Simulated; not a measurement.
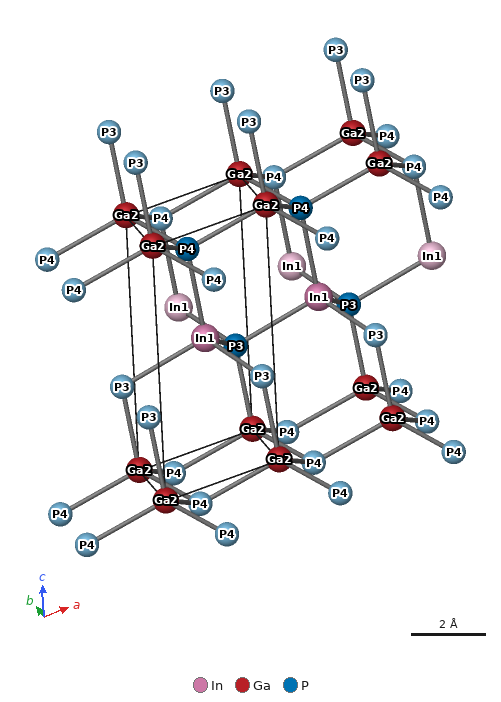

Fig. 1: The input geometry (ball-and-stick view of the cell of the calculation, set on other vectors, repeated 2 × 1 × 1, seen slightly off an axis; neighbours outside the cell are drawn fainter; atoms are numbered from 1 in the order of the input). An atom can appear more than once, as a periodic image.

**Run report: InGaP$_{2}$, single-point calculation**

System: InGaP$_{2}$ (4 atoms in the cell).
Method: DFT PBEsol, scalar-relativistic, plane waves, PAW, no spin polarisation.

The structure derives from a Materials Project entry. It belongs to a series of runs on one base structure; here: kmesh displaced: [4, 4, 4] Gamma-centred. Figures and captions count atoms from 1; the log counts them from 0 in places.

## The program's output
```
basis.fft_grid_basis auto: the FFT boxes are laid along the combinations [[1, -1, 0], [1, 0, -1], [1, 0, 0]] of the cell's own vectors, 4.040, 4.090 and 6.950 Å long. The dense box has 30×30×48 points. Along the cell's own vectors, as sized, it would have 48×48×48, 2.56 times as many. basis.fft_grid_basis: typed keeps the cell's own vectors: state it where this run's energies or levels are differenced outside the engine with another run's, or held beside a run that keeps those vectors.
Engine: dft, x86_64-unknown-linux-gnu
Pseudopotentials: kind: paw
Pseudopotential: In, paw, valence charge 13, recommended cutoff 420 eV (normal), In.paw
Pseudopotential: Ga, paw, valence charge 13, recommended cutoff 420 eV (normal), Ga.paw
Pseudopotential: P, paw, valence charge 5, recommended cutoff 420 eV (normal), P.paw
Functional definition: PBEsol
  exchange = pbesol_x
  correlation = pbesol_c
Crystal: 4 atoms, lattice volume = 94.674 Å³
Basis set: ecut = 420 eV, 1843 PW (Γ), FFT grids on a1−a2, a1−a3, a1, exchange–correlation on 60×60×96 points (8 copies of the dense FFT grid, shifted against one another)
Bands: 22, of which v1, the nominal top of the filled ones, is band 18 counted from 1 (17 counted from 0)
Symmetry: 1 space group operations
Space group: P1 (ITA 1), of the structure as read, at distance tolerance 4.6e-5 Å
k-points: 36 of 64 (time reversal used)
Non-local potential: In, projectors of the file, l = 0: 2, l = 1: 2, l = 2: 2, l = 3: 2
Non-local potential: Ga, projectors of the file, l = 0: 2, l = 1: 2, l = 2: 3, l = 3: 1
Non-local potential: P, projectors of the file, l = 0: 2, l = 1: 2, l = 2: 2
PAW form: soft (Blöchl's): semilocal exchange-correlation on the pseudo side does not see the compensation charge
PAW frozen core: In, regenerated for the run's functional, and the local potential with it (the file was generated under x = pbe(κ = 0.804, μ = 0.2195149727645171), c = pbe(β = 0.06672455060314922))
PAW frozen core: Ga, regenerated for the run's functional, and the local potential with it (the file was generated under x = pbe(κ = 0.804, μ = 0.2195149727645171), c = pbe(β = 0.06672455060314922))
PAW frozen core: P, regenerated for the run's functional, and the local potential with it (the file was generated under x = pbe(κ = 0.804, μ = 0.2195149727645171), c = pbe(β = 0.06672455060314922))
PAW one-centre angular grid: In, 590 points (default); XC on 64 Gauss nodes
PAW one-centre angular grid: Ga, 590 points (default); XC on 64 Gauss nodes
PAW one-centre angular grid: P, 110 points (default); XC on 64 Gauss nodes
Initial density: superposition of atomic densities (neutral atoms: chi_scale 0, normalization atom), corrected by the library's trained network
Initial wavefunctions: pseudopotential atomic-orbital guess
Functional: x = pbesol(κ = 0.804, μ = 0.12345679012345678), c = pbesol(β = 0.046)
SCF iter   1: F=—  HF=-10749.427049 eV  |F-HF|=—  |Δ(HF+E_count)|=         —  Δρ=4.26e-3  dr2=2.64e-2  ethr=1.77e-3  ⟨swp⟩=7.0  Hψ=4453  notcnv=0
preconditioner: auto → Resta (q_TF=auto, 2.322 Å⁻¹)  ε∞=3.9  [insulator: Δε(μ)=0.282 eV  Ē_g=13.354 eV  σ=0.020 eV  W_gap=1.00  n_scr=22 (ndim 8)  ℏωp=22.9 eV  f_vac=0.020  D(μ)=0.00/eV (n_scr^D=0)  ε∞_Penn≈3.9]
SCF iter   2: F=—  HF=-10749.417764 eV  |F-HF|=—  |Δ(HF+E_count)|=   9.28e-3  Δρ=1.77e-3  dr2=4.70e-3  ethr=7.34e-5  ⟨swp⟩=2.3  Hψ=1395  notcnv=0
SCF iter   3: F=—  HF=-10749.416717 eV  |F-HF|=—  |Δ(HF+E_count)|=   1.05e-3  Δρ=5.20e-4  dr2=3.08e-4  ethr=1.30e-5  ⟨swp⟩=2.2  Hψ=1593  notcnv=0
SCF iter   4: F=—  HF=-10749.416734 eV  |F-HF|=—  |Δ(HF+E_count)|=   1.71e-5  Δρ=2.77e-4  dr2=1.02e-4  ethr=8.57e-7  ⟨swp⟩=2.0  Hψ=1469  notcnv=0
SCF iter   5: F=—  HF=-10749.416727 eV  |F-HF|=—  |Δ(HF+E_count)|=   6.89e-6  Δρ=7.93e-5  dr2=7.86e-6  ethr=2.83e-7  ⟨swp⟩=2.0  Hψ=1450  notcnv=0
SCF iter   6: F=—  HF=-10749.416735 eV  |F-HF|=—  |Δ(HF+E_count)|=   8.25e-6  Δρ=2.41e-5  dr2=4.81e-7  ethr=2.18e-8  ⟨swp⟩=2.0  Hψ=1466  notcnv=0
SCF iter   7: F=-10749.416735 eV  HF=-10749.416735 eV  |F-HF|=2.43e-9  |Δ(HF+E_count)|=   4.90e-7  Δρ=6.44e-6  dr2=3.66e-8  ethr=2.78e-10  ⟨swp⟩=8.0  Hψ=4022  notcnv=0
SCF 1 converged in 7 iterations: F = -10749.416735 eV  dr2 = 3.66e-8
  greatest PAW one-centre occupation: 0.995 electrons in one spin orbital (limit 2), on the Ga atom at site 1 (counted from 0), in its partial waves of l = 2
```

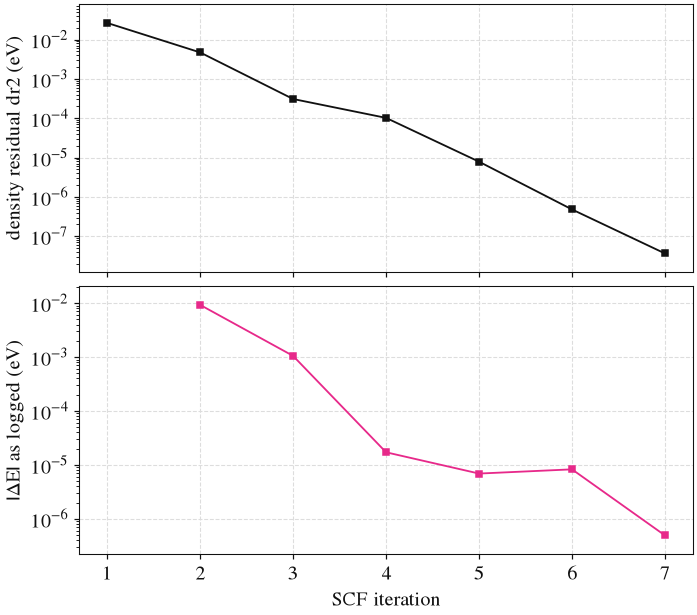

Fig. 2: Convergence of the self-consistent field: density residual dr2 and size of the energy change against the SCF iteration. The residual falls at every step.

```
SCF converged after 7 iterations
Free energy (F): -10749.416735 eV
Harris-Foulkes:  -10749.416735 eV  (|F-HF|=2.43e-9)
Internal energy: -10749.416735 eV  (E = F + TS)
E sigma→0 (E₀):  -10749.416735 eV
Fermi energy:    6.871735 eV
--- Per-component energies (eV) ---
  E_band       = -129.912302
  E_kinetic    = 497.717255
  E_local      = -3674.704617  (includes V_loc(G=0)·N_el)
  E_nonlocal   = 863.113410
  E_hartree    = 1596.788139
  E_xc         = -402.473640
  E_vxc        = -277.476467  (∫ρ·V_xc dr)
  E_paw        = -7143.464463  (= ΣΔE_a)
  E_vpaw       = -732.136387  (= ΣTr[D̂ρ^β])
  E_aug_tail   = -0.000084  (compensation charges beyond the density's cutoff)
  E_ewald      = -2487.583807
  E_core_change = 1.191072  (= ΣΔE_core)
  E_smearing   = -0.000000  (= −TS)
  E_closure    = 0.000000  (closes the sum)
  Σ components = -10749.416735   (vs F -10749.416735, Δ=0.00e0)
--- Forces (eV/Å), atoms counted from 1 ---
  atom   1  In    -0.01952921     1.80749579     0.20629915
  atom   2  Ga    -0.12769793    -0.23094559    -0.34724854
  atom   3  P     -0.03014858    -1.97539017    -0.07764338
  atom   4  P      0.17737463     0.39884460     0.21858149
  max |Σ_I F_I| component: 1.13e-5 eV/Å
--- Stress (GPa, compression-positive) ---
       -3.823820       0.313158      -0.036834
        0.313158      -1.234982       1.544897
       -0.036834       1.544898      -0.679458
  P = ⅓ Tr σ = -1.9128 GPa (-19.128 kbar)
--- Band table (eV; the first three rows and the last of 36) ---
  k-point 0: bands = ["-8.1695", "-8.0975", "-8.0883", "-8.0474", "-8.0365", "-7.8239", "-7.7162", "-7.6585", "-7.5535", "-7.5506", "-5.2674", "-3.3687", "0.3377", "5.2392", "5.3608", "6.1855", "6.4810", "6.7344", "7.0091", "7.9267", "9.9991", "10.3807"]
  k-point 1: bands = ["-8.1672", "-8.1036", "-8.0875", "-8.0522", "-8.0340", "-7.8476", "-7.7019", "-7.6191", "-7.5686", "-7.5528", "-4.6629", "-3.0237", "0.5464", "3.0709", "3.2927", "4.8652", "5.4271", "5.7571", "8.7161", "9.5968", "10.0020", "11.2692"]
  k-point 2: bands = ["-8.1680", "-8.1168", "-8.0793", "-8.0568", "-8.0300", "-7.8808", "-7.6755", "-7.5888", "-7.5816", "-7.5452", "-3.5300", "-2.9596", "0.4616", "1.0897", "3.2457", "3.8367", "4.5166", "5.0598", "8.5315", "9.5892", "10.5338", "11.2696"]
  k-point 35: bands = ["-8.1656", "-8.0966", "-8.0872", "-8.0463", "-8.0359", "-7.8344", "-7.7141", "-7.6595", "-7.5540", "-7.5514", "-4.6773", "-4.4120", "2.6095", "3.0165", "5.4938", "5.6364", "5.7498", "6.4433", "7.5820", "8.5354", "10.4759", "10.7710"]
```

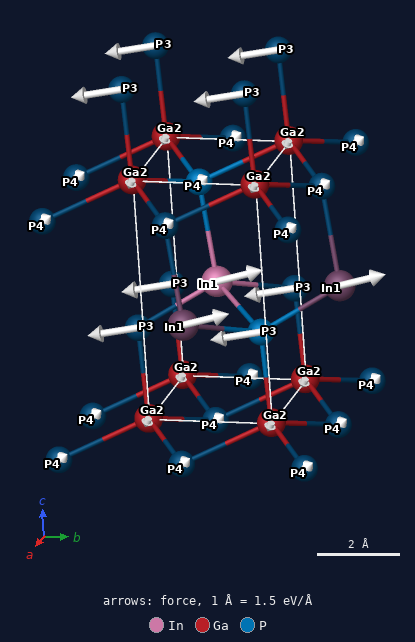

Fig. 3: Forces on the atoms as white arrows (ball-and-stick view of the cell of the calculation, set on other vectors, seen slightly off an axis; neighbours outside the cell are drawn fainter; atoms are numbered from 1 in the order of the input). The largest act on P3 (1.98 eV/Å); In1 (1.82 eV/Å). The geometry is not a stationary point of this energy.

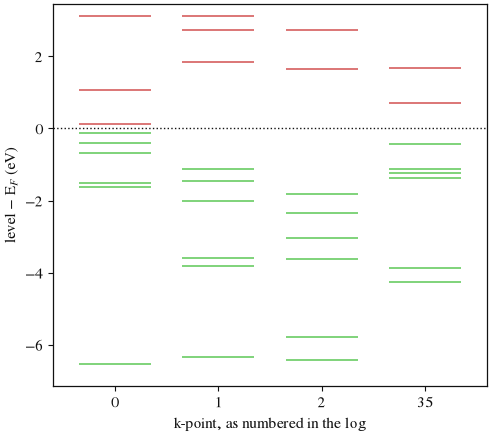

Fig. 4: Kohn–Sham levels near the Fermi level (dotted) at the few k-points that the log prints; levels within 0.02 eV of each other stand side by side. Among these points the highest filled and lowest empty levels are 0.27 eV apart, which is the gap on the mesh.

This output came from the following input.

## The input
```yaml
crystal:
  lattice:
    - [1.9971957814, 1.1903523681, 6.5495699663]
    - [-2.0430918142, 1.2104463842, 6.56005001]
    - [-0.005546088, -2.3753707097, 6.5503236935]
  atoms:
    - { symbol: In, position: [0.5056456588, 0.4786756005, 0.5156452383] }
    - { symbol: Ga, position: [-0.0003219987, -0.0014601257, 0.0065673793] }
    - { symbol: P, position: [0.1556838658, 0.1251634026, 0.0792895893] }
    - { symbol: P, position: [0.6157836579, 0.6235919141, 0.6490257067] }
basis:
  ecutwfc: 420
kpoints:
  mp_grid: { grid: [4, 4, 4] }
hamiltonian:
  xc: pbesol
scf:
  occupations: { method: gaussian, width: 0.02 }
output:
  forces: true
  stress: true
  eigenvalues: true
```

Launch command:
```bash
dft run input.yaml --threads 1 --pin off --max-ram 2560MiB --backend cpu --events-out ev --progress --plain --runs-dir out
```

## Results in brief

```json
{"quantity": "outcome", "value": "converged"}
{"quantity": "space group (tolerance 0.01 Å)", "value": "P1 (1)"}
{"quantity": "electrons treated", "value": "36"}
{"quantity": "free energy", "value": "−10749.4167 eV"}
{"quantity": "Fermi energy", "value": "6.872 eV"}
{"quantity": "gap on the k-point mesh", "value": "0.27 eV"}
{"quantity": "pressure", "value": "−1.91 GPa"}
{"quantity": "largest force (length of the vector)", "value": "1.977 eV/Å"}
{"quantity": "hardware", "value": "1 thread of Intel Xeon (Granite Rapids), 192 GiB of memory available, shared host"}
{"quantity": "wall time", "value": "4.1 s"}
{"quantity": "peak memory", "value": "0.38 GiB"}
```
